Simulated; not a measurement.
# WO2 (model structure): convergence and level of theory in optics

Aim: to see which settings the spectrum of WO2 (model structure) depends on, and what each costs. The cell was made here by substitution or stacking, whether or not such a phase is known.

Calculated with an electronic-structure code; DFT, PBE, plane-wave PAW, default files, scalar-relativistic, independent-particle optical response without local fields.

In doubt: masses and optical values from hybrid runs of this build are listed as unsure, which bears on optical spectra.

## 1. Set-up

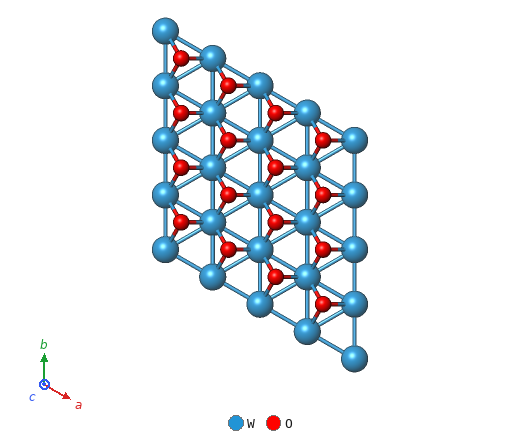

Start, viewed from above; tungsten blue, oxygen red. 4×4×1 cells are drawn. Some periodic images of atoms are drawn too.

The cell holds 3 atoms: 1 W and 2 O. Cell: a = 2.580 Å, b = 2.580 Å, c = 28.871 Å, α = 90.0°, β = 90.0°, γ = 120.0°. All S replaced by O in a single layer of WS2. Vacuum lies along c. The height across the vacuum is the one that the program set for its solve, not the one typed.

## 2. Relaxation

Spectra hang on bond lengths, so the cell is first brought to its minimum.

This step: DFT, PBE, plane-wave PAW, default files, scalar-relativistic, relaxation.

input.yaml

```yaml
crystal:
  lattice:
    - [2.57990323, 0.0, 0.0]
    - [-1.28995161, 2.23426173, 0.0]
    - [0.0, 0.0, 19.125]
  atoms:
    - { symbol: W, position: [0.0, 0.0, 0.5] }
    - { symbol: O, position: [0.33333333, 0.66666667, 0.43371811] }
    - { symbol: O, position: [0.33333333, 0.66666667, 0.56628189] }
  periodic: [true, true, false]
kpoints:
  mp_grid: { grid: [12, 12, 1] }
scf:
  occupations: { method: fermi_dirac, width: 0.05 }
hamiltonian:
  xc: pbe
  pseudopotentials: { kind: paw }
output:
  forces: true
  stress: true
relax:
  f_tol: 0.02
  max_steps: 50
  cell: {}
```

Started as:

```
dft run input.yaml --threads 4 --pin off --max-ram 8192MiB --backend cpu --events-out ev --progress --plain --runs-dir out
```

Numbers of over 12 decimals in the logs are rounded to 6 here.

The program printed:

```text
[...]
F+E_penalty+E_count = -11520.52035631 eV   max|allowed force component| = 3.792e-3 eV/Å   (the final SCF, on the basis selected at the relaxed cell)
  cell:  # Å, volume = 200.8265 Å³
    - [2.834116, -3.1711995996958588e-9, 0]
    - [-1.417058, 2.454416, 0]
    - [0, 0, 28.870564585]
  atoms:
    - { symbol: W, position: [-4.11193674528733e-18, 0, 0.331220] }
    - { symbol: O, position: [0.333333, 0.666667, 0.288416] }
    - { symbol: O, position: [0.333333, 0.666667, 0.374024] }
[key lines of the parts left out:]
SCF converged after 7 iterations
Free energy (F): -11520.520356 eV
Fermi energy:    -5.650908 eV
P = ½ c Tr σ = 0.0277 N/m
```

Elapsed: 21 s, on 4 threads of Intel Xeon Platinum 8488C (Sapphire Rapids), shared host; peak memory 0.49 GiB; 48 s of CPU time.

With the open boundary the program solves in a cell lengthened to 28.9 Å along the normal; volumes below are of that cell.

The steps of the relaxation:

```csv
step,energy less that of the first step (eV),largest force component (eV/Å),volume (Å³)
1,0.0000,1.7938,166.42
2,-1.2121,0.5116,183.12
3,-1.4877,0.1681,195.07
4,-1.4997,0.0433,198.21
5,-1.4997,0.0066,198.57
6*,-1.5861,0.0210,198.57
7,-1.5893,0.0018,200.55
8,-1.5892,0.0034,200.83
9*,-1.5911,0.0038,200.83
```

Relaxation steps marked * repeat the geometry before them on a plane-wave basis chosen anew for their cell, so energy and pressure can jump there.

Forces are held to the 12 operations that the run works with; a distortion that breaks them can't arise in this run.

```csv
cell as run,before,after,change
a (Å),2.580,2.834,+9.9 %
b (Å),2.580,2.834,+9.9 %
```

The atoms that moved most (Å, along periodic axes as changes of fractional coordinates times the final cell, across vacuum about the mean position):

```csv
atom,dx,dy,dz,length
O2,0.000,0.000,0.032,0.032
O3,0.000,0.000,-0.032,0.032
```

Final coordinates:

```cif
data_structure
_symmetry_space_group_name_H-M 'P 1'
_symmetry_Int_Tables_number 1
_cell_length_a 2.8341
_cell_length_b 2.8341
_cell_length_c 28.8706
_cell_angle_alpha 90.000
_cell_angle_beta 90.000
_cell_angle_gamma 120.000
_cell_volume 200.83
loop_
_atom_site_label
_atom_site_type_symbol
_atom_site_fract_x
_atom_site_fract_y
_atom_site_fract_z
_atom_site_occupancy
W1 W 0.00000 0.00000 0.33122 1
O2 O 0.33333 0.66667 0.28842 1
O3 O 0.33333 0.66667 0.37402 1
```

The relaxation ends with a largest force component of 0.0038 eV/Å.

## 3. Spectrum

With the density converged, the vertical transitions are summed over the zone.

This step: DFT, PBE, plane-wave PAW, default files, scalar-relativistic, independent-particle optical response without local fields.

input.yaml

```yaml
crystal:
  lattice:
    - [2.8341158593, -3.2e-09, 0.0]
    - [-1.4170579269, 2.454416333, 0.0]
    - [0.0, 0.0, 17.47]
  atoms:
    - { symbol: W, position: [0.0, 0.0, 0.5] }
    - { symbol: O, position: [0.3333333333, 0.6666666667, 0.4292631814] }
    - { symbol: O, position: [0.3333333333, 0.6666666667, 0.5707368186] }
kpoints:
  mp_grid: { grid: [11, 11, 1] }
scf:
  occupations: { method: fixed }
hamiltonian:
  xc: pbe
  pseudopotentials: { kind: paw }
output:
  optics:
    e_range: [0, 15]
    de: 0.05
    sigma: 0.15
    nscf_kmesh: { grid: [21, 21, 1] }
    bands: { spectra_wanted_up_to: 15 }
```

The program printed:

```text
[...]
Crystal: 3 atoms, lattice volume = 121.523 Å³
Basis set: ecut = 420 eV, 2387 PW (Γ)
Bands: 17, of which v1, the nominal top of the filled ones, is band 13 counted from 1 (12 counted from 0)
[...]
k-points: 16 of 121 (time reversal used)
[...]
SCF 1 converged in 9 iterations: F = -11520.520329 eV  dr2 = 8.41e-12
[...]
SCF converged after 9 iterations
Free energy (F): -11520.520329 eV
[...]
Fermi energy:    -0.824819 eV
[...]
(head of the table of spectra)
# eps_inf(xx yy zz) = 4.096289 4.096289 2.143560
# eps_inf_bands = all
# eps_inf_summed_bands(xx yy zz) = 4.049681 4.049681 2.091354
# eps_inf_completed(xx yy zz) = 4.096289 4.096289 2.143560
# k_sum = mesh_cells
# eps2_relative_error = 0.0006
# eps_inf_relative_error = 0.0040
# f_sum_n_eff(xx yy zz) = 16.998219 16.998219 16.741506 of n_electrons = 26.000000
# f_sum_n_eff_momentum_only(xx yy zz) = 14.590458 14.590458 14.376124
# n_bands = 38
# n_bands_set_by = photon_energy
# valid_up_to_ev = 20.022143
# evaluated_top_ev = 104.700000
# all_electron_strengths = true
# band_completion = completed
# lanczos_steps = 9
# wanted_up_to_ev = 15.000000
# change_inside_cells = 0.0016 (estimated)
```

Run time: 24 s. Hardware: 4 threads; peak memory 0.82 GiB.

This step gave:

- static polarisability along x: 4.305 Å
- onset (0.5 % absorbance, or the direct gap if higher): 1.902 eV
- strongest absorbance peak: 8.911 eV
- peak absorbance: 23.40 %
- least direct gap on the mesh: 1.902 eV
- bands summed: 38
- spectra valid up to: 20.02 eV
- program's estimate of the k-sum error in Im epsilon: 0.06 %
- electrons in the f-sum: 17.00

The absorbance of the free sheet, E ∥ x or y has structure finer than the step of the table below, so its rows give means over 0.5 eV, whole bins alone (the curve runs from 0 to 15 eV). Peaks (eV: height): 4.65: 20.2, 5.95: 10.4, 7.70: 19.2, 8.90: 23.4.

Table of absorbance of the free sheet, E ∥ x or y by photon energy; means over each step:

| photon energy (eV) | absorbance of the free sheet, E ∥ x or y (%) |
| --- | --- |
| 1.0 | 0 |
| 1.5 | 0.0370 |
| 2.0 | 3.24 |
| 2.5 | 4.11 |
| 3.0 | 6.67 |
| 3.5 | 9.16 |
| 4.0 | 11.1 |
| 4.5 | 17.0 |
| 5.0 | 10.5 |
| 5.5 | 6.14 |
| 6.0 | 8.50 |
| 6.5 | 4.26 |
| 7.0 | 7.43 |
| 7.5 | 16.4 |
| 8.0 | 16.9 |
| 8.5 | 18.4 |
| 9.0 | 20.5 |
| 9.5 | 13.5 |
| 10.0 | 10.2 |
| 10.5 | 6.73 |
| 11.0 | 5.36 |
| 11.5 | 5.07 |
| 12.0 | 4.25 |
| 12.5 | 4.06 |
| 13.0 | 3.38 |
| 13.5 | 3.24 |
| 14.0 | 3.14 |
| 14.5 | 3.42 |

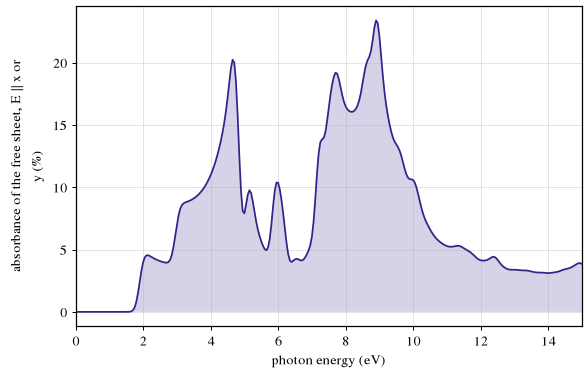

Absorbance of the free sheet, E ∥ x or y, plotted against photon energy.

## 4. Hybrid HSE06

A hybrid functional mixes in exact exchange, which opens the gap towards quasiparticle values at a higher cost.

This step: DFT, HSE06, plane-wave PAW, default files, scalar-relativistic, independent-particle optical response without local fields.

input.yaml: that of step 3 with these lines changed.

```diff
@@ -10,7 +10,8 @@
 kpoints:
-  mp_grid: { grid: [11, 11, 1] }
+  mp_grid: { grid: [6, 6, 1] }
 scf:
   occupations: { method: fixed }
+  n_extra_bands: 16
 hamiltonian:
-  xc: pbe
+  xc: hse06
   pseudopotentials: { kind: paw }
@@ -21,3 +22,3 @@
     sigma: 0.15
-    nscf_kmesh: { grid: [21, 21, 1] }
-    bands: { spectra_wanted_up_to: 15 }
+    nscf_kmesh: { grid: [9, 9, 1] }
+    bands: scf
```

The program printed:

```text
[...]
Crystal: 3 atoms, lattice volume = 121.523 Å³
Basis set: ecut = 420 eV, 2387 PW (Γ)
Bands: 29, of which v1, the nominal top of the filled ones, is band 13 counted from 1 (12 counted from 0)
[...]
k-points: 7 of 36 (time reversal used)
[...]
SCF 3 converged in 8 iterations: F = -11520.760300 eV  dr2 = 2.61e-13
[...]
SCF 4 converged in 4 iterations: F = -11520.760300 eV  dr2 = 1.19e-12
[...]
Free energy (F): -11520.760300 eV
[...]
Fermi energy:    -1.470444 eV
[...]
(head of the table of spectra)
# eps_inf(xx yy zz) = 3.283544 3.283544 1.821828
# eps_inf_bands = summed_by_request
# eps_inf_summed_bands(xx yy zz) = 3.283544 3.283544 1.821828
# k_sum = mesh_points (a hybrid's exchange is known at the k-points alone)
# f_sum_n_eff(xx yy zz) = 16.821300 16.821300 15.227713 of n_electrons = 26.000000
# f_sum_n_eff_momentum_only(xx yy zz) = 11.717448 11.717448 10.636160
# n_bands = 29
# valid_up_to_ev = 12.737280
# loss_band_truncation_warned_of = loss_summed_bands_xx loss_summed_bands_yy loss_summed_bands_zz
# evaluated_top_ev = 100.400000
# all_electron_strengths = true
```

It took 9.1 min on 4 threads; peak memory 1.3 GiB; 18 min of CPU time.

This step gave:

* static polarisability along x: 3.175 Å
* least direct gap on the mesh: 2.667 eV
* bands summed: 29
* spectra valid up to: 12.74 eV
* electrons in the f-sum: 16.82

The sum runs over mesh points 0.28 Å⁻¹ apart with no interpolation, so peaks are partly noise of the mesh and static values carry its error.

The runs together. Absorbance of the free sheet against photon energy; read off at these points:

```csv
photon energy (eV),base run (%),hybrid HSE06 (%)
1.0,0,0
2.0,3.98,0
3.0,6.98,1.23
4.0,11.0,3.08
4.6,19.5,24.6
5.0,7.90,3.48
6.0,10.4,11.0
7.0,6.03,2.58
7.7,19.2,6.27
8.0,16.5,6.49
9.0,22.1,14.0
10.0,10.6,14.2
11.0,5.28,25.0
12.0,4.14,12.1
13.0,3.39,-
14.0,3.11,-
15.0,3.84,-
```

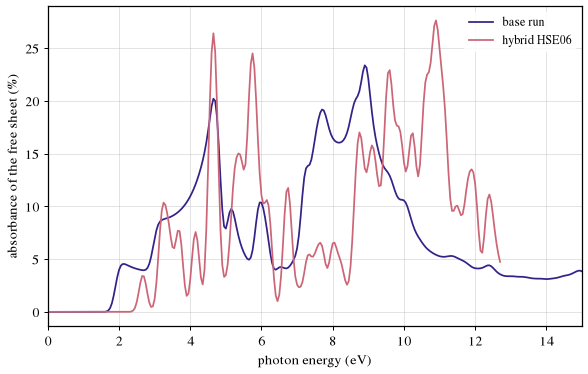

Absorbance of the free sheet, plotted against photon energy.

The static polarisability goes from 4.30 to 3.17 Å and the least direct gap goes from 1.90 to 2.67 eV, at 23 times the base run's time. Part of this change is the error of a sum at mesh points without interpolation, not the method.

## 5. Open boundary along the normal

A sheet's results per area should not hang on the cell's height; this step tests that.

This step: DFT, PBE, plane-wave PAW, default files, scalar-relativistic, independent-particle optical response without local fields.

input.yaml: that of step 4 with these lines changed.

```diff
@@ -9,9 +9,9 @@
     - { symbol: O, position: [0.3333333333, 0.6666666667, 0.5707368186] }
+  periodic: [true, true, false]
 kpoints:
-  mp_grid: { grid: [6, 6, 1] }
+  mp_grid: { grid: [11, 11, 1] }
 scf:
   occupations: { method: fixed }
-  n_extra_bands: 16
 hamiltonian:
-  xc: hse06
+  xc: pbe
   pseudopotentials: { kind: paw }
@@ -22,3 +22,3 @@
     sigma: 0.15
-    nscf_kmesh: { grid: [9, 9, 1] }
-    bands: scf
+    nscf_kmesh: { grid: [21, 21, 1] }
+    bands: { spectra_wanted_up_to: 15 }
```

The program printed:

```text
[...]
Crystal: 3 atoms, lattice volume = 199.940 Å³
Basis set: ecut = 420 eV, 3913 PW (Γ)
Bands: 17, of which v1, the nominal top of the filled ones, is band 13 counted from 1 (12 counted from 0)
[...]
k-points: 16 of 121 (time reversal used)
[...]
SCF 1 converged in 10 iterations: F = -11520.520215 eV  dr2 = 8.93e-13
[...]
SCF converged after 10 iterations
Free energy (F): -11520.520215 eV
[...]
Fermi energy:    -6.319719 eV
[...]
(head of the table of spectra)
# eps_inf(xx yy zz) = 2.881943 2.881943 1.695051
# eps_inf_bands = all
# eps_inf_summed_bands(xx yy zz) = 2.854938 2.854938 1.665029
# eps_inf_completed(xx yy zz) = 2.881943 2.881943 1.695051
# k_sum = mesh_cells
# eps2_relative_error = 0.0006
# eps_inf_relative_error = 0.0041
# f_sum_n_eff(xx yy zz) = 17.146695 17.146695 16.928515 of n_electrons = 26.000000
# f_sum_n_eff_momentum_only(xx yy zz) = 14.706278 14.706278 14.518450
# n_bands = 47
# n_bands_set_by = photon_energy
# valid_up_to_ev = 20.445939
# evaluated_top_ev = 105.100000
# all_electron_strengths = true
# band_completion = completed
# lanczos_steps = 8
# wanted_up_to_ev = 15.000000
# change_inside_cells = 0.0010 (estimated)
```

Wall time 39 s (4 threads); peak memory 1.1 GiB.

Numbers from this step:

* static polarisability along x: 4.305 Å
* peak absorbance: 23.41 %
* least direct gap on the mesh: 1.902 eV
* bands summed: 47
* spectra valid up to: 20.45 eV
* electrons in the f-sum: 17.15

The absorbance of the free sheet has structure finer than the step of the table below, so its rows give means over 0.5 eV, whole bins alone (the curve runs from 0 to 15 eV). Peaks (eV: height): base run 4.65: 20.2, 5.95: 10.4, 7.70: 19.2, 8.90: 23.4; open boundary along the normal 4.65: 20.2, 5.95: 10.4, 7.70: 19.2, 8.90: 23.4.

The runs together. The absorbance of the free sheet by photon energy; means over each step:

```
photon energy (eV)  base run (%)  open boundary along the normal (%)
               1.0             0                                   0
               1.5        0.0370                              0.0370
               2.0          3.24                                3.24
               2.5          4.11                                4.11
               3.0          6.67                                6.67
               3.5          9.16                                9.16
               4.0          11.1                                11.1
               4.5          17.0                                17.0
               5.0          10.5                                10.5
               5.5          6.14                                6.14
               6.0          8.50                                8.50
               6.5          4.26                                4.26
               7.0          7.43                                7.43
               7.5          16.4                                16.4
               8.0          16.9                                16.9
               8.5          18.4                                18.4
               9.0          20.5                                20.5
               9.5          13.5                                13.5
              10.0          10.2                                10.2
              10.5          6.73                                6.73
              11.0          5.36                                5.36
              11.5          5.07                                5.08
              12.0          4.25                                4.23
              12.5          4.06                                4.06
              13.0          3.38                                3.38
              13.5          3.24                                3.22
              14.0          3.14                                3.36
              14.5          3.42                                3.24
```

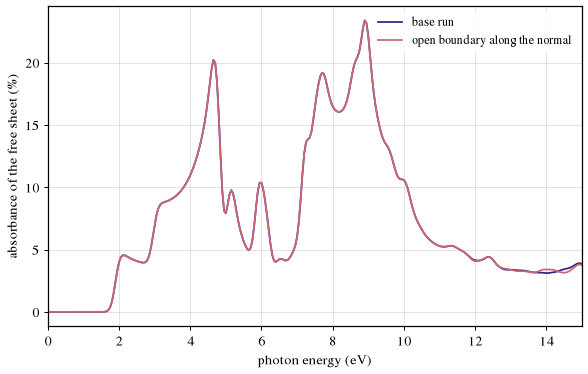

Absorbance of the free sheet against photon energy.

The static polarisability stays at 4.30 Å, the least direct gap stays at 1.90 eV, the onset stays at 1.90 eV and the strongest peak stays at 8.91 eV, at 1.7 times the base run's time.

## 6. The ladder

Times are for 4 threads of Intel Xeon Platinum 8488C (Sapphire Rapids), shared host. The series side by side:

```
no.                             run  static polarisability along x (Å)  least direct gap on the mesh (eV)     time  memory (GiB)
  1                        spectrum                              4.305                              1.902     24 s          0.82
  2  hybrid HSE06 (k not converged)                              3.175                              2.667  9.1 min           1.3
  3  open boundary along the normal                              4.305                              1.902     39 s           1.1
```

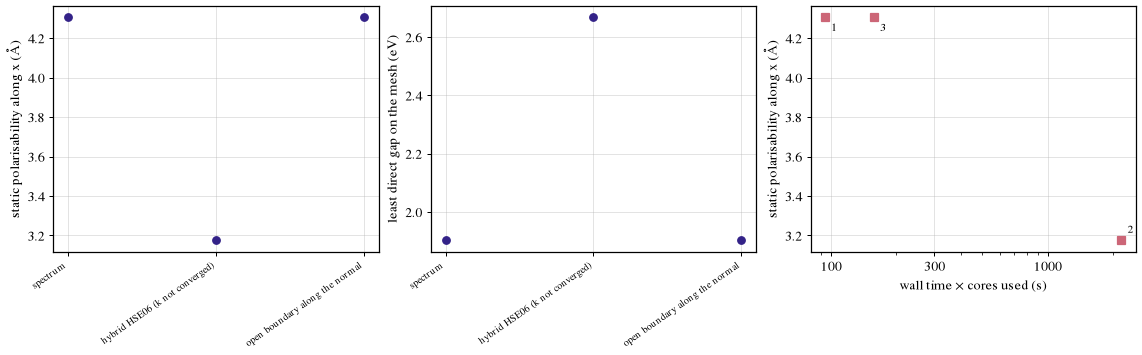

The series as plots; the last panel sets the first result against cost, with the runs numbered as in the table.

## 7. Outcome

| Item | Value |
| --- | --- |
| static polarisability along x | 4.30 Å |
| onset (0.5 % absorbance, or the direct gap if higher) | 1.90 eV |
| strongest absorbance peak | 8.91 eV |
| peak absorbance | 23.4 % |

In words: The static polarisability moves most in “hybrid HSE06” (-26 %, partly through the sum over k). It changes by under 1 % in “open boundary along the normal”. Lines 0.15 eV wide carry a tail of absorption under the direct gap, past the threshold already at 1.76 eV. Across the runs of step 6 the static polarisability along x runs from 3.17 Å (hybrid HSE06 (k not converged)) to 4.30 Å (open boundary along the normal), while the wall time spans a factor of 23. Excitons and phonon-assisted transitions are missing, and so are local fields; PBE gaps are as a rule too small, which pulls the onset down and the polarisability up. In the base run ε includes the program's bounded estimate of what the bands above those summed add. Spin-orbit coupling is left out although heavy atoms are present. In the base run the cell is 17.5 Å high, and the in-plane polarisability is (ε − 1) times that height over 4π; a run in another cell uses its own height.

[Logs are printed without paths, hosts, clocks, repeated set-up lines and the standing remarks that a program may print on its own settings, such as how far it seeks lower states.]

[Hosts, paths, dates, database ids (printed as entryN), source tags and the programs' standing remarks are cut or masked in the printed files.]
